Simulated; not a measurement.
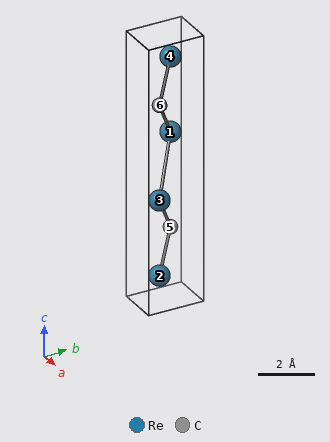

The structure as given in the input (ball-and-stick view of the cell of the calculation, seen slightly off an axis; atoms are numbered from 1 in the order of the input).

## Single-point calculation, with input and output: Re₂C

The run: single-point calculation of Re₂C (P6₃/mmc, 6 atoms in the cell). Method and program: DFT PBE, scalar-relativistic, plane waves, PAW, no spin polarisation.

The structure derives from a Materials Project entry. It belongs to a series of runs on one base structure; here: structure listed in a database for this formula (P6_3/mmc, No. 194). Figures and captions count atoms from 1; the log counts them from 0 in places.

The input:
```yaml
crystal:
  lattice:
    - [2.8557741595, 0.0, 0.0]
    - [-1.4278870797, 2.4731729696, 0.0]
    - [0.0, 0.0, 9.86285972]
  atoms:
    - { symbol: Re, position: [0.33333333, 0.66666667, 0.60834981] }
    - { symbol: Re, position: [0.66666667, 0.33333333, 0.10834981] }
    - { symbol: Re, position: [0.66666667, 0.33333333, 0.39165019] }
    - { symbol: Re, position: [0.33333333, 0.66666667, 0.89165019] }
    - { symbol: C, position: [0.33333333, 0.66666667, 0.25] }
    - { symbol: C, position: [0.66666667, 0.33333333, 0.75] }
basis:
  ecutwfc: 420
kpoints:
  mp_grid: { grid: [6, 6, 2] }
hamiltonian:
  xc: pbe
scf:
  occupations: { method: gaussian, width: 0.1 }
  lower_state_search: "off"
output:
  forces: true
  stress: true
  eigenvalues: true
```

Hardware: 1 thread of Arm Neoverse V2, 24 GiB of memory available, shared host.

Launched with:
```bash
dft run input.yaml --threads 1 --pin off --max-ram 2560MiB --backend cpu --events-out ev --progress --plain --runs-dir out
```

What the program printed:
```
Engine: dft, aarch64-unknown-linux-gnu
Pseudopotentials: kind: paw
Pseudopotential: Re, paw, valence charge 15, recommended cutoff 420 eV (normal), Re.paw
Pseudopotential: C, paw, valence charge 4, recommended cutoff 420 eV (normal), C.paw
Functional definition: PBE
  parameter kappa = 0.804
  parameter beta = 0.06672455060314922
  exchange = pbe_x(kappa = kappa, mu = beta*pi^2/3)
  correlation = pbe_c(beta = beta)
Crystal: 6 atoms, lattice volume = 69.660 Å³
Basis set: ecut = 420 eV, 1365 PW (Γ), exchange–correlation on 40×40×144 points (8 copies of the dense FFT grid, shifted against one another)
Bands: 41, of which v1, the nominal top of the filled ones, is band 34 counted from 1 (33 counted from 0)
Symmetry: 24 space group operations
Space group: P63/mmc (ITA 194), of the structure as read, at distance tolerance 4.1e-5 Å
k-points: 14 of 72
Non-local potential: Re, projectors of the file, l = 0: 3, l = 1: 2, l = 2: 2, l = 3: 1
Non-local potential: C, projectors of the file, l = 0: 2, l = 1: 2, l = 2: 1
PAW form: soft (Blöchl's): semilocal exchange-correlation on the pseudo side does not see the compensation charge
PAW one-centre angular grid: Re, 590 points (default); XC on 64 Gauss nodes
PAW one-centre angular grid: C, 110 points (default); XC on 64 Gauss nodes
Initial density: superposition of atomic densities (neutral atoms: chi_scale 0, normalization atom), corrected by the library's trained network
Initial wavefunctions: pseudopotential atomic-orbital guess
Functional: x = pbe(κ = 0.804, μ = 0.2195149727645171), c = pbe(β = 0.06672455060314922)
SCF iter   1: F=—  HF=-43974.541664 eV  |F-HF|=—  |Δ(HF+E_count)|=         —  Δρ=1.27e-2  dr2=9.64e-2  ethr=1.77e-3  ⟨swp⟩=5.4  Hψ=2000  notcnv=0
preconditioner: auto → Kerker (q_TF=auto, 2.717 Å⁻¹)  [metal: Δε(μ)=0.230 eV  Ē_g=7.324 eV  σ=0.100 eV  W_gap=0.50  n_scr=26 (ndim 8)  ℏωp=26.7 eV  f_vac=0.000  D(μ)=0.95/eV (n_scr^D=4)]
SCF iter   2: F=—  HF=-43974.536226 eV  |F-HF|=—  |Δ(HF+E_count)|=   5.44e-3  Δρ=7.05e-3  dr2=2.87e-2  ethr=1.42e-4  ⟨swp⟩=1.0  Hψ=686  notcnv=0
preconditioner: auto → Resta (q_TF=auto, 2.717 Å⁻¹)  ε∞=14.3  [insulator: Δε(μ)=0.233 eV  Ē_g=7.330 eV  σ=0.100 eV  W_gap=0.50  n_scr=26 (ndim 8)  ℏωp=26.7 eV  f_vac=0.000  D(μ)=0.96/eV (n_scr^D=4)  ε∞_Penn≈14.3]
SCF iter   3: F=—  HF=-43974.534352 eV  |F-HF|=—  |Δ(HF+E_count)|=   1.87e-3  Δρ=8.41e-4  dr2=5.07e-4  ethr=4.22e-5  ⟨swp⟩=2.0  Hψ=794  notcnv=0
SCF iter   4: F=—  HF=-43974.534283 eV  |F-HF|=—  |Δ(HF+E_count)|=   6.94e-5  Δρ=1.19e-4  dr2=5.25e-6  ethr=7.45e-7  ⟨swp⟩=2.0  Hψ=791  notcnv=0
SCF iter   5: F=—  HF=-43974.534290 eV  |F-HF|=—  |Δ(HF+E_count)|=   7.73e-6  Δρ=2.20e-5  dr2=3.26e-7  ethr=7.72e-9  ⟨swp⟩=2.5  Hψ=983  notcnv=0
SCF iter   6: F=-43974.534290 eV  HF=-43974.534290 eV  |F-HF|=1.89e-10  |Δ(HF+E_count)|=   3.47e-8  Δρ=3.28e-6  dr2=5.73e-9  ethr=1.47e-10  ⟨swp⟩=8.0  Hψ=2233  notcnv=0
SCF 1 converged in 6 iterations: F = -43974.534290 eV  dr2 = 5.73e-9
  greatest PAW one-centre occupation: 1.000 electrons in one spin orbital (limit 2), on the Re atom at site 3 (counted from 0), in its partial waves of l = 0
SCF converged after 6 iterations
Free energy (F): -43974.534290 eV
Harris-Foulkes:  -43974.534290 eV  (|F-HF|=1.89e-10)
Internal energy: -43974.529426 eV  (E = F + TS)
E sigma→0 (E₀):  -43974.531858 eV
Entropy (-TS):   -0.004864 eV (-0.811 meV/atom)
Fermi energy:    22.971936 eV
--- Per-component energies (eV) ---
  E_band       = -277.052424
  E_kinetic    = 2345.176960
  E_local      = -3284.254242  (includes V_loc(G=0)·N_el)
  E_nonlocal   = 242.747738
  E_hartree    = 1171.140937
  E_xc         = -1714.676334
  E_vxc        = -1339.023736  (∫ρ·V_xc dr)
  E_paw        = -34832.212741  (= ΣΔE_a)
  E_vpaw       = -583.979963  (= ΣTr[D̂ρ^β])
  E_aug_tail   = -0.000280  (compensation charges beyond the density's cutoff)
  E_ewald      = -7902.451464
  E_smearing   = -0.004864  (= −TS)
  E_closure    = 0.000000  (closes the sum)
  Σ components = -43974.534290   (vs F -43974.534290, Δ=0.00e0)
--- Forces (eV/Å), atoms counted from 1 ---
  atom   1  Re    -0.00000000    -0.00000000    -0.01968342
  atom   2  Re     0.00000000     0.00000000    -0.01968342
  atom   3  Re     0.00000000     0.00000000     0.01968342
  atom   4  Re    -0.00000000    -0.00000000     0.01968342
  atom   5  C      0.00000000     0.00000000     0.00000000
  atom   6  C     -0.00000000    -0.00000000     0.00000000
  max |Σ_I F_I| component: 3.59e-17 eV/Å
--- Stress (GPa, compression-positive) ---
        1.388942      -0.000000       0.000000
       -0.000000       1.388942       0.000000
        0.000000       0.000000       3.643653
  P = ⅓ Tr σ = 2.1405 GPa (21.405 kbar)
--- Band table (eV; the first three rows and the last of 14) ---
  k-point 0: bands = ["-57.4781", "-57.4609", "-57.4045", "-57.3871", "-19.9094", "-19.5959", "-19.2626", "-19.0864", "-19.0864", "-19.0573", "-19.0573", "-18.9688", "-18.9688", "-18.9391", "-18.9391", "-18.9243", "8.4778", "9.1603", "13.3138", "14.5880", "16.9910", "17.5196", "18.7063", "18.7063", "19.3873", "19.3873", "20.0953", "20.6259", "20.6259", "20.9490", "20.9490", "21.0544", "21.0544", "21.1058", "23.2635", "23.3019", "23.3019", "23.4762", "23.4762", "24.4088", "25.4994"]
  k-point 1: bands = ["-57.4705", "-57.4705", "-57.3948", "-57.3948", "-19.7906", "-19.7906", "-19.0736", "-19.0736", "-19.0736", "-19.0736", "-19.0556", "-19.0556", "-18.9521", "-18.9521", "-18.9521", "-18.9521", "8.7863", "8.7863", "13.9550", "13.9550", "17.2719", "17.2719", "18.9695", "18.9695", "18.9695", "18.9695", "20.5311", "20.5311", "20.8308", "20.8308", "20.8308", "20.8308", "21.8391", "21.8391", "21.8391", "21.8391", "23.8905", "23.8905", "24.8209", "24.8209", "24.8209"]
  k-point 2: bands = ["-57.4616", "-57.4446", "-57.3967", "-57.3795", "-19.8539", "-19.5566", "-19.3825", "-19.2609", "-19.1576", "-19.1381", "-19.1253", "-19.1080", "-19.0906", "-18.9991", "-18.9681", "-18.9028", "9.0794", "9.5484", "14.2886", "15.3575", "16.6363", "17.4944", "18.2458", "18.9488", "19.0069", "19.0759", "19.3399", "19.7257", "20.4040", "20.4830", "20.7656", "21.0915", "21.2749", "21.3991", "21.7344", "23.2687", "23.3441", "23.9547", "24.6637", "25.5973", "25.5995"]
  k-point 13: bands = ["-57.3865", "-57.3865", "-57.3698", "-57.3698", "-19.6744", "-19.6744", "-19.6152", "-19.6152", "-19.5903", "-19.5903", "-19.3512", "-19.3512", "-19.2539", "-19.2539", "-19.0573", "-19.0573", "11.3135", "11.3135", "15.5763", "15.5763", "16.4648", "16.4648", "17.1959", "17.1959", "18.6406", "18.6406", "19.0026", "19.0026", "20.5153", "20.5153", "21.3401", "21.3401", "22.5788", "22.5788", "24.6248", "24.6248", "25.5387", "25.5387", "26.2294", "26.2294", "27.5375"]
```

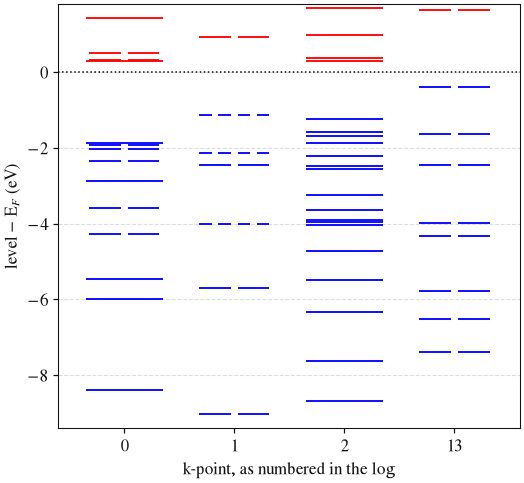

Kohn–Sham levels near the Fermi level (dotted) at the few k-points that the log prints; levels within 0.02 eV of each other stand side by side. The system is metallic on the full mesh.

Key numbers:

| quantity | value |
| --- | --- |
| outcome | converged |
| space group (tolerance 0.01 Å) | P6₃/mmc (194) |
| electrons treated | 68 |
| free energy | −43974.5343 eV |
| Fermi energy | 22.972 eV |
| gap on the k-point mesh | none (metallic) |
| pressure | 2.14 GPa |
| largest force (length of the vector) | 0.020 eV/Å |
| wall time | 2 s |
| peak memory | 0.32 GiB |

Notes:

Spin–orbit coupling is left out, which matters for Re.
